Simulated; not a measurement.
## Geometry relaxation, with input and output: Ti₁₆H₃CO (part 1 of 4)

The run: geometry relaxation of Ti₁₆H₃CO (slab, 21 atoms in the cell). Method and program: DFT PBE, scalar-relativistic, plane waves, PAW, no spin polarisation.

The structure derives from an entry of the Crystallography Open Database. The input holds or restrains some coordinates. Forces given for the steps count only the free coordinates. It belongs to a series of runs on one base structure; here: OCH3 put at a hollow Ti-Ti-Ti site.

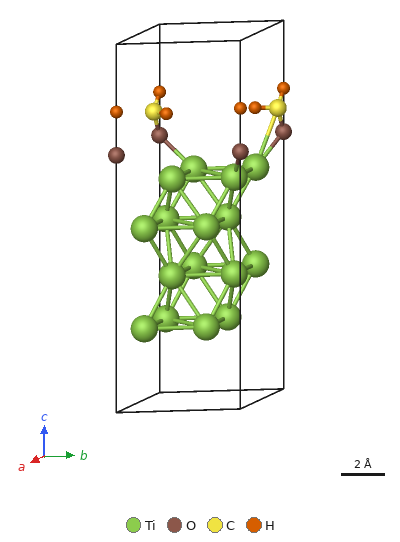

*The structure as given in the input (ball-and-stick view of the cell of the calculation, with the vacuum cut short, seen slightly off an axis). An atom can appear more than once, as a periodic image.*

## Input file
```yaml
crystal:
  lattice:
    - [5.8769161225, 0.0, 0.0]
    - [-2.9384580612, 5.089558658, 0.0]
    - [0.0, 0.0, 28.0275045564]
  atoms:
    - { symbol: Ti, position: [0.3333333333, 0.1666666667, 0.3032735213] }
    - { symbol: Ti, position: [0.3333333333, 0.6666666667, 0.3032735213] }
    - { symbol: Ti, position: [0.8333333333, 0.1666666667, 0.3032735213] }
    - { symbol: Ti, position: [0.8333333333, 0.6666666667, 0.3032735213] }
    - { symbol: Ti, position: [0.1666666667, 0.3333333333, 0.3862390597] }
    - { symbol: Ti, position: [0.1666666667, 0.8333333333, 0.3862390597] }
    - { symbol: Ti, position: [0.6666666667, 0.3333333333, 0.3862390597] }
    - { symbol: Ti, position: [0.6666666667, 0.8333333333, 0.3862390597] }
    - { symbol: Ti, position: [0.3333333333, 0.1666666667, 0.472493655] }
    - { symbol: Ti, position: [0.3333333333, 0.6666666667, 0.472493655] }
    - { symbol: Ti, position: [0.8333333333, 0.1666666667, 0.472493655] }
    - { symbol: Ti, position: [0.8333333333, 0.6666666667, 0.472493655] }
    - { symbol: Ti, position: [0.1666666667, 0.3333333333, 0.5496649792] }
    - { symbol: Ti, position: [0.1666666667, 0.8333333333, 0.5496649792] }
    - { symbol: Ti, position: [0.6666666667, 0.3333333333, 0.5496649792] }
    - { symbol: Ti, position: [0.6666666667, 0.8333333333, 0.5496649792] }
    - { symbol: O, position: [0.0, 0.0, 0.6031838359] }
    - { symbol: C, position: [0.1159695214, -0.0060505092, 0.6470692984] }
    - { symbol: H, position: [-0.0032473875, -0.0008576103, 0.6763817024] }
    - { symbol: H, position: [0.1262981463, -0.1859001655, 0.6490663475] }
    - { symbol: H, position: [0.3132829794, 0.1639928176, 0.6492219104] }
basis:
  ecutwfc: 420
kpoints:
  mp_grid: { grid: [6, 6, 1] }
hamiltonian:
  xc: pbe
scf:
  occupations: { method: gaussian, width: 0.1 }
output:
  forces: true
  eigenvalues: true
  write_density: true
  write_potential: true
  elf: true
  volumetric_format: npy
relax:
  adjacent_minimum: "off"
  f_tol: 0.03
  max_steps: 70
  constraints: [{ sites: [0, 1, 2, 3, 4, 5, 6, 7] }]
efield:
  axis: 3
  dipole_correction: true
  ramp_width: 0.04
```

Machine: 4 threads of Intel Xeon (Granite Rapids), 32 GiB of memory available, shared host.

Run as:
```bash
dft run input.yaml --threads 4 --pin off --max-ram 10240MiB --backend cpu --events-out ev --progress --plain --runs-dir out
```

## Output
```
Engine: dft, x86_64-unknown-linux-gnu
Pseudopotentials: kind: paw
Pseudopotential: Ti, paw, valence charge 12, recommended cutoff 420 eV (normal), Ti.paw
Pseudopotential: O, paw, valence charge 6, recommended cutoff 420 eV (normal), O.paw
Pseudopotential: C, paw, valence charge 4, recommended cutoff 420 eV (normal), C.paw
Pseudopotential: H, paw, valence charge 1, recommended cutoff 420 eV (normal), H.paw
Functional definition: PBE
  parameter kappa = 0.804
  parameter beta = 0.06672455060314922
  exchange = pbe_x(kappa = kappa, mu = beta*pi^2/3)
  correlation = pbe_c(beta = beta)
Crystal: 21 atoms, lattice volume = 838.328 Å³
Basis set: ecut = 420 eV, 16269 PW (Γ), exchange–correlation on 80×80×384 points (8 copies of the dense FFT grid, shifted against one another)
Bands: 124, of which v1, the nominal top of the filled ones, is band 103 counted from 1 (102 counted from 0)
Symmetry: 1 space group operations
Space group: P1 (ITA 1), of the structure as read, at distance tolerance 9.4e-5 Å
k-points: 20 of 36 (time reversal used)
Non-local potential: Ti, projectors of the file, l = 0: 3, l = 1: 2, l = 2: 3, l = 3: 1
Non-local potential: O, projectors of the file, l = 0: 2, l = 1: 2, l = 2: 1
Non-local potential: C, projectors of the file, l = 0: 2, l = 1: 2, l = 2: 1
Non-local potential: H, projectors of the file, l = 0: 2, l = 1: 1
PAW form: soft (Blöchl's): semilocal exchange-correlation on the pseudo side does not see the compensation charge
PAW one-centre angular grid: Ti, 590 points (default); XC on 64 Gauss nodes
PAW one-centre angular grid: O, 110 points (default); XC on 64 Gauss nodes
PAW one-centre angular grid: C, 110 points (default); XC on 64 Gauss nodes
PAW one-centre angular grid: H, 110 points (default); XC on 64 Gauss nodes
Initial density: superposition of atomic densities (neutral atoms: chi_scale 0, normalization atom), corrected by the library's trained network
Initial wavefunctions: pseudopotential atomic-orbital guess
Functional: x = pbe(κ = 0.804, μ = 0.2195149727645171), c = pbe(β = 0.06672455060314922)
SCF iter   1: F=—  HF=-40855.439827 eV  |F-HF|=—  |Δ(HF+E_count)|=         —  Δρ=1.31e-2  dr2=3.07e1  ethr=1.77e-3  p=0.154 e·Å  D=3.32e-2 V/Å  ΔV_dip=-0.93 eV  dr2_dipole=1.19e1  V_vac-E_F(+/−)=3.23/4.16 eV  ⟨swp⟩=8.8  Hψ=11728  notcnv=0
efield: sawtooth ramp at fractional position 0.9698 (placed from the atoms, in the widest stretch of the axis that holds none; the zero of the levels goes with the place), width 0.0400; the density the first Hamiltonian is built on has a dipole p = 0.154 e·Å; the dipole correction subtracts the counter field D = 3.32e-2 V/Å, which shifts the + side's vacuum level by -0.93 eV against the − side's; the planar-averaged density in the ramp window peaks in size at 3.2e-5 e/Å³
preconditioner: auto → LDOS  [metal: Δε(μ)=0.033 eV  Ē_g=3.160 eV  σ=0.100 eV  W_gap=0.18  n_scr=126 (ndim 8)  ℏωp=11.1 eV  f_vac=0.569  D(μ)=29.61/eV (n_scr^D=244)  β→1.0]
SCF iter   2: F=—  HF=-40855.199139 eV  |F-HF|=—  |Δ(HF+E_count)|=   2.41e-1  Δρ=3.32e-3  dr2=3.20e-1  ethr=1.77e-3  p=0.199 e·Å  D=4.31e-2 V/Å  ΔV_dip=-1.21 eV  dr2_dipole=6.11e-2  V_vac-E_F(+/−)=3.20/4.40 eV  ⟨swp⟩=2.1  Hψ=3145  notcnv=0  defer=46
SCF iter   3: F=—  HF=-40855.204834 eV  |F-HF|=—  |Δ(HF+E_count)|=   5.69e-3  Δρ=1.39e-3  dr2=8.22e-2  ethr=1.56e-4  p=0.212 e·Å  D=4.57e-2 V/Å  ΔV_dip=-1.28 eV  dr2_dipole=2.14e-2  V_vac-E_F(+/−)=3.15/4.43 eV  ⟨swp⟩=2.0  Hψ=3488  notcnv=0  defer=62
SCF iter   4: F=—  HF=-40855.202382 eV  |F-HF|=—  |Δ(HF+E_count)|=   2.45e-3  Δρ=4.13e-4  dr2=9.26e-3  ethr=4.01e-5  p=0.218 e·Å  D=4.71e-2 V/Å  ΔV_dip=-1.32 eV  dr2_dipole=2.15e-3  V_vac-E_F(+/−)=3.14/4.46 eV  ⟨swp⟩=1.4  Hψ=2430  notcnv=0  defer=62
SCF iter   5: F=—  HF=-40855.203392 eV  |F-HF|=—  |Δ(HF+E_count)|=   1.01e-3  Δρ=1.92e-4  dr2=2.98e-4  ethr=4.52e-6  p=0.223 e·Å  D=4.81e-2 V/Å  ΔV_dip=-1.35 eV  dr2_dipole=1.23e-6  V_vac-E_F(+/−)=3.13/4.48 eV  ⟨swp⟩=2.0  Hψ=3148  notcnv=0  defer=50
SCF iter   6: F=—  HF=-40855.203437 eV  |F-HF|=—  |Δ(HF+E_count)|=   4.50e-5  Δρ=8.35e-5  dr2=6.28e-5  ethr=1.45e-7  p=0.225 e·Å  D=4.85e-2 V/Å  ΔV_dip=-1.36 eV  dr2_dipole=2.50e-7  V_vac-E_F(+/−)=3.12/4.48 eV  ⟨swp⟩=2.8  Hψ=3428  notcnv=0  defer=50
SCF iter   7: F=-40855.203457 eV  HF=-40855.203454 eV  |F-HF|=2.69e-6  |Δ(HF+E_count)|=   1.77e-5  Δρ=2.59e-5  dr2=6.29e-6  ethr=1.10e-8  p=0.225 e·Å  D=4.86e-2 V/Å  ΔV_dip=-1.36 eV  dr2_dipole=4.59e-7  V_vac-E_F(+/−)=3.12/4.49 eV  ⟨swp⟩=24.9  Hψ=25840  notcnv=0
SCF 1 converged in 7 iterations: F = -40855.203457 eV  dr2 = 6.29e-6
  greatest PAW one-centre occupation: 0.999 electrons in one spin orbital (limit 2), on the Ti atom at site 9 (counted from 0), in its partial waves of l = 0
relax step   1: F+E_penalty+E_count = -40855.20345699 eV  Δ(F+E_penalty+E_count) = +0.000e0 eV  max|allowed force component| = 2.394e0 eV/Å  Δτ_max = 0.0000 Å  (7 SCF iters, dr2 threshold 2.25e-5 eV, accepted)
Initial density: handed on by an earlier stage of this run
Initial wavefunctions: those handed on with the density
iter 1 solved again at ethr=9.21e-4 eV; its pass at ethr=3.10e-3 eV (dr2=1.89e0 eV) is discarded
SCF iter   1: F=—  HF=-40855.653294 eV  |F-HF|=—  |Δ(HF+E_count)|=         —  Δρ=1.10e-2  dr2=1.95e0  ethr=9.21e-4  p=0.225 e·Å  D=4.86e-2 V/Å  ΔV_dip=-1.36 eV  dr2_dipole=2.59e-1  V_vac-E_F(+/−)=3.13/4.49 eV  ⟨swp⟩=1.1  Hψ=8709  notcnv=0  defer=33
efield: sawtooth ramp at fractional position 0.9698 (handed on by an earlier solve), width 0.0400; the density the first Hamiltonian is built on has a dipole p = 0.225 e·Å; the dipole correction subtracts the counter field D = 4.86e-2 V/Å, which shifts the + side's vacuum level by -1.36 eV against the − side's; the planar-averaged density in the ramp window peaks in size at 3.4e-6 e/Å³
preconditioner: auto → LDOS  [metal: Δε(μ)=0.013 eV  Ē_g=3.143 eV  σ=0.100 eV  W_gap=0.07  n_scr=126 (ndim 8)  ℏωp=11.1 eV  f_vac=0.568  D(μ)=32.62/eV (n_scr^D=292)  β→1.0]
SCF iter   2: F=—  HF=-40855.533272 eV  |F-HF|=—  |Δ(HF+E_count)|=   1.20e-1  Δρ=3.72e-3  dr2=1.68e-1  ethr=9.21e-4  p=0.248 e·Å  D=5.34e-2 V/Å  ΔV_dip=-1.50 eV  dr2_dipole=7.32e-5  V_vac-E_F(+/−)=2.99/4.49 eV  ⟨swp⟩=2.2  Hψ=3492  notcnv=0  defer=33
SCF iter   3: F=—  HF=-40855.516622 eV  |F-HF|=—  |Δ(HF+E_count)|=   1.67e-2  Δρ=1.56e-3  dr2=5.22e-2  ethr=8.20e-5  p=0.245 e·Å  D=5.29e-2 V/Å  ΔV_dip=-1.48 eV  dr2_dipole=4.66e-3  V_vac-E_F(+/−)=3.01/4.49 eV  ⟨swp⟩=2.0  Hψ=3992  notcnv=0  defer=77
SCF iter   4: F=—  HF=-40855.512299 eV  |F-HF|=—  |Δ(HF+E_count)|=   4.32e-3  Δρ=4.73e-4  dr2=5.75e-3  ethr=2.54e-5  p=0.244 e·Å  D=5.27e-2 V/Å  ΔV_dip=-1.48 eV  dr2_dipole=1.18e-3  V_vac-E_F(+/−)=3.02/4.49 eV  ⟨swp⟩=2.0  Hψ=3085  notcnv=0  defer=77
SCF iter   5: F=—  HF=-40855.512079 eV  |F-HF|=—  |Δ(HF+E_count)|=   2.20e-4  Δρ=1.51e-4  dr2=6.12e-4  ethr=2.80e-6  p=0.245 e·Å  D=5.29e-2 V/Å  ΔV_dip=-1.48 eV  dr2_dipole=9.67e-5  V_vac-E_F(+/−)=3.01/4.49 eV  ⟨swp⟩=2.0  Hψ=3106  notcnv=0  defer=77
SCF iter   6: F=-40855.512083 eV  HF=-40855.512110 eV  |F-HF|=2.69e-5  |Δ(HF+E_count)|=   3.10e-5  Δρ=5.64e-5  dr2=4.99e-5  ethr=4.88e-8  p=0.245 e·Å  D=5.30e-2 V/Å  ΔV_dip=-1.49 eV  dr2_dipole=2.93e-7  V_vac-E_F(+/−)=3.01/4.49 eV  ⟨swp⟩=24.2  Hψ=26048  notcnv=0
SCF 2 converged in 6 iterations: F = -40855.512083 eV  dr2 = 4.99e-5
  Residual-converged pass: ⟨swp⟩=1.1  Hψ=2561  notcnv=0  max |occ|·‖R‖ = 7.1e-9 eV (tolerance 1.0e-8 eV)  dr2=4.99e-5  dr2_onsite=2.33e-6  max |Δocc| = 1.0e-10
relax step   2: F+E_penalty+E_count = -40855.51208284 eV  Δ(F+E_penalty+E_count) = -3.086e-1 eV  max|allowed force component| = 8.249e-1 eV/Å  Δτ_max = 0.1937 Å  (6 SCF iters, dr2 threshold 1.00e-4 eV, accepted)
[... from here on the SCF iterations and repeated set-up lines of each step are left out, up to the last step ...]
SCF 3 converged in 6 iterations: F = -40855.647652 eV  dr2 = 3.97e-5
relax step   3: F+E_penalty+E_count = -40855.64765156 eV  Δ(F+E_penalty+E_count) = -1.356e-1 eV  max|allowed force component| = 3.596e-1 eV/Å  Δτ_max = 0.1943 Å  (6 SCF iters, dr2 threshold 4.25e-5 eV, accepted)
SCF 4 converged in 6 iterations: F = -40855.688560 eV  dr2 = 7.65e-6
relax step   4: F+E_penalty+E_count = -40855.68856036 eV  Δ(F+E_penalty+E_count) = -4.091e-2 eV  max|allowed force component| = 2.496e-1 eV/Å  Δτ_max = 0.2000 Å  (6 SCF iters, dr2 threshold 1.54e-5 eV, accepted)
SCF 5 converged in 6 iterations: F = -40855.715283 eV  dr2 = 4.17e-6
relax step   5: F+E_penalty+E_count = -40855.71528317 eV  Δ(F+E_penalty+E_count) = -2.672e-2 eV  max|allowed force component| = 1.310e-1 eV/Å  Δτ_max = 0.2000 Å  (6 SCF iters, dr2 threshold 1.18e-5 eV, accepted)
SCF 6 converged in 6 iterations: F = -40855.727630 eV  dr2 = 2.96e-6
relax step   6: F+E_penalty+E_count = -40855.72762999 eV  Δ(F+E_penalty+E_count) = -1.235e-2 eV  max|allowed force component| = 1.002e-1 eV/Å  Δτ_max = 0.1932 Å  (6 SCF iters, dr2 threshold 4.73e-6 eV, accepted)
SCF 7 converged in 7 iterations: F = -40855.732578 eV  dr2 = 3.55e-7
relax step   7: F+E_penalty+E_count = -40855.73257790 eV  Δ(F+E_penalty+E_count) = -4.948e-3 eV  max|allowed force component| = 1.378e-1 eV/Å  Δτ_max = 0.1950 Å  (7 SCF iters, dr2 threshold 2.77e-6 eV, accepted)
SCF 8 converged in 5 iterations: F = -40855.734731 eV  dr2 = 2.72e-6
relax step   8: F+E_penalty+E_count = -40855.73473100 eV  Δ(F+E_penalty+E_count) = -2.153e-3 eV  max|allowed force component| = 7.988e-2 eV/Å  Δτ_max = 0.0807 Å  (5 SCF iters, dr2 threshold 1.11e-5 eV, accepted)
SCF 9 converged in 6 iterations: F = -40855.736084 eV  dr2 = 1.90e-7
relax step   9: F+E_penalty+E_count = -40855.73608366 eV  Δ(F+E_penalty+E_count) = -1.353e-3 eV  max|allowed force component| = 3.711e-2 eV/Å  Δτ_max = 0.0720 Å  (6 SCF iters, dr2 threshold 2.14e-6 eV, accepted)
SCF 10 converged in 7 iterations: F = -40855.736775 eV  dr2 = 3.84e-8
relax step  10: F+E_penalty+E_count = -40855.73677453 eV  Δ(F+E_penalty+E_count) = -6.909e-4 eV  max|allowed force component| = 1.208e-1 eV/Å  Δτ_max = 0.0937 Å  (7 SCF iters, accepted)
SCF 11 converged in 5 iterations: F = -40855.737802 eV  dr2 = 8.28e-7
relax step  11: F+E_penalty+E_count = -40855.73780246 eV  Δ(F+E_penalty+E_count) = -1.028e-3 eV  max|allowed force component| = 4.230e-2 eV/Å  Δτ_max = 0.0223 Å  (5 SCF iters, dr2 threshold 3.15e-6 eV, accepted)
SCF 12 converged in 6 iterations: F = -40855.738286 eV  dr2 = 2.85e-8
relax step  12: F+E_penalty+E_count = -40855.73828594 eV  Δ(F+E_penalty+E_count) = -4.835e-4 eV  max|allowed force component| = 3.540e-3 eV/Å  Δτ_max = 0.0357 Å  (6 SCF iters, accepted)
SCF 13 converged in 7 iterations: F = -40855.738414 eV  dr2 = 2.63e-8
relax step  13: F+E_penalty+E_count = -40855.73841422 eV  Δ(F+E_penalty+E_count) = -1.283e-4 eV  max|allowed force component| = 8.765e-2 eV/Å  Δτ_max = 0.0825 Å  (7 SCF iters, accepted)
SCF iter   1: F=—  HF=-40855.738496 eV  |F-HF|=—  |Δ(HF+E_count)|=         —  Δρ=3.72e-4  dr2=3.88e-3  ethr=1.09e-6  p=0.257 e·Å  D=5.54e-2 V/Å  ΔV_dip=-1.55 eV  dr2_dipole=4.40e-4  V_vac-E_F(+/−)=2.95/4.50 eV  ⟨swp⟩=3.0  Hψ=3982  notcnv=0
efield: sawtooth ramp at fractional position 0.9698 (handed on by an earlier solve), width 0.0400; the density the first Hamiltonian is built on has a dipole p = 0.257 e·Å; the dipole correction subtracts the counter field D = 5.54e-2 V/Å, which shifts the + side's vacuum level by -1.55 eV against the − side's; the planar-averaged density in the ramp window peaks in size at 3.7e-6 e/Å³
preconditioner: auto → LDOS  [metal: Δε(μ)=0.025 eV  Ē_g=3.225 eV  σ=0.100 eV  W_gap=0.14  n_scr=126 (ndim 8)  ℏωp=11.1 eV  f_vac=0.565  D(μ)=31.72/eV (n_scr^D=268)  β→1.0]
SCF iter   2: F=—  HF=-40855.738410 eV  |F-HF|=—  |Δ(HF+E_count)|=   8.62e-5  Δρ=2.00e-4  dr2=4.08e-4  ethr=1.09e-6  p=0.258 e·Å  D=5.58e-2 V/Å  ΔV_dip=-1.56 eV  dr2_dipole=1.54e-6  V_vac-E_F(+/−)=2.94/4.50 eV  ⟨swp⟩=2.0  Hψ=3114  notcnv=0
SCF iter   3: F=—  HF=-40855.738335 eV  |F-HF|=—  |Δ(HF+E_count)|=   7.51e-5  Δρ=7.58e-5  dr2=6.12e-5  ethr=1.99e-7  p=0.257 e·Å  D=5.55e-2 V/Å  ΔV_dip=-1.56 eV  dr2_dipole=3.12e-6  V_vac-E_F(+/−)=2.94/4.50 eV  ⟨swp⟩=2.0  Hψ=3110  notcnv=0
SCF iter   4: F=—  HF=-40855.738793 eV  |F-HF|=—  |Δ(HF+E_count)|=   4.58e-4  Δρ=1.19e-5  dr2=2.97e-6  ethr=2.98e-8  p=0.257 e·Å  D=5.56e-2 V/Å  ΔV_dip=-1.56 eV  dr2_dipole=3.89e-7  V_vac-E_F(+/−)=2.94/4.50 eV  ⟨swp⟩=2.0  Hψ=3143  notcnv=0
SCF iter   5: F=—  HF=-40855.738793 eV  |F-HF|=—  |Δ(HF+E_count)|=   2.72e-7  Δρ=3.47e-6  dr2=1.40e-7  ethr=1.45e-9  p=0.257 e·Å  D=5.56e-2 V/Å  ΔV_dip=-1.56 eV  dr2_dipole=9.52e-9  V_vac-E_F(+/−)=2.94/4.50 eV  ⟨swp⟩=2.0  Hψ=3081  notcnv=0
SCF iter   6: F=-40855.738793 eV  HF=-40855.738793 eV  |F-HF|=2.00e-8  |Δ(HF+E_count)|=   1.40e-7  Δρ=9.10e-7  dr2=1.18e-8  ethr=4.88e-11  p=0.257 e·Å  D=5.56e-2 V/Å  ΔV_dip=-1.56 eV  dr2_dipole=1.24e-9  V_vac-E_F(+/−)=2.94/4.50 eV  ⟨swp⟩=15.7  Hψ=17211  notcnv=0
SCF 14 converged in 6 iterations: F = -40855.738793 eV  dr2 = 1.18e-8
relax step  14: F+E_penalty+E_count = -40855.73879330 eV  Δ(F+E_penalty+E_count) = -3.791e-4 eV  max|allowed force component| = 1.436e-2 eV/Å  Δτ_max = 0.0079 Å  (6 SCF iters, accepted)
```

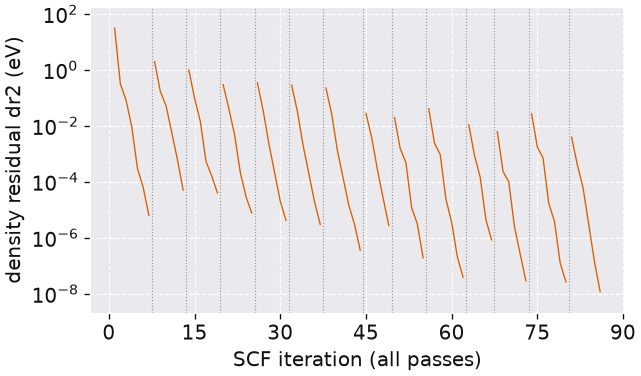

*Convergence of the self-consistent field: density residual dr2 against the SCF iteration. The dotted lines part the SCF passes of the relaxation: geometry steps, rejected trials and re-solves on a re-selected basis.*

The 14 passes take 5 to 7 iterations each, 86 in all.

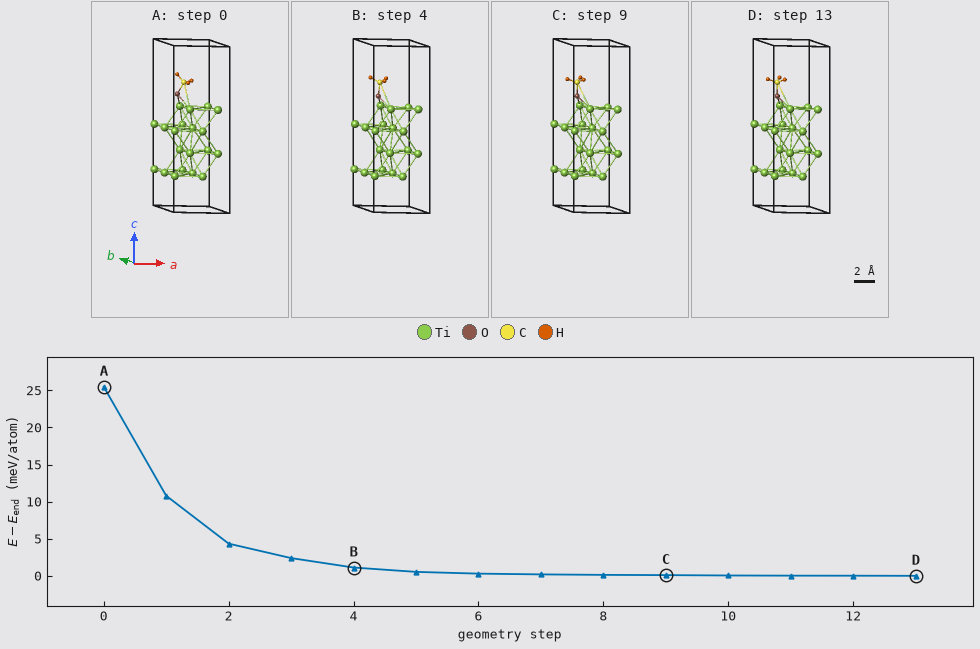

*Frames of the restrained relaxation (ball-and-stick view of the cell of the calculation, with the vacuum cut short (origin shifted), seen slightly off an axis) above the curves, on which the letters mark them (the first geometry is step 0 here and step 1 in the log).*

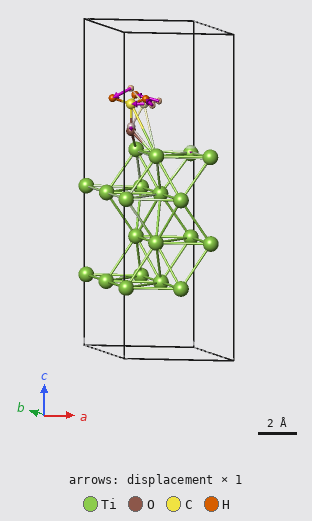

*Start (faint) and end (solid) with the displacements as pink arrows, at true length (ball-and-stick view of the cell of the calculation, with the vacuum cut short (origin shifted), seen slightly off an axis).*

H21 moves most: 1.34 Å. Largest moves by element: H 1.34 Å, C 0.70 Å, O 0.23 Å, Ti 0.10 Å. The lattice vectors keep their values. Among the contacts that change: Ti14–C18 2.952 → 3.163 Å, Ti13–O17 2.265 → 2.102 Å, Ti11–Ti15 2.749 → 2.693 Å, Ti11–Ti12 2.938 → 2.990 Å. Among the angles that change: Ti16–O17–C18 152.6° → 125.2°, Ti14–C18–H19 151.1° → 123.8°, Ti14–C18–H21 96.5° → 120.4°. Over 13 geometry steps the energy falls by 25.5 meV per atom. The largest force component goes from 2.4 to 0.014 eV/Å. (Atoms are counted from 1 in the order of the input.)

Time and hardware: the PBE relaxation behind this (21 atoms in its input) needed 8.1 min of wall time on 4 threads of Intel Xeon 6975P-C (Granite Rapids). The machine was shared with other jobs. The program was a development build.
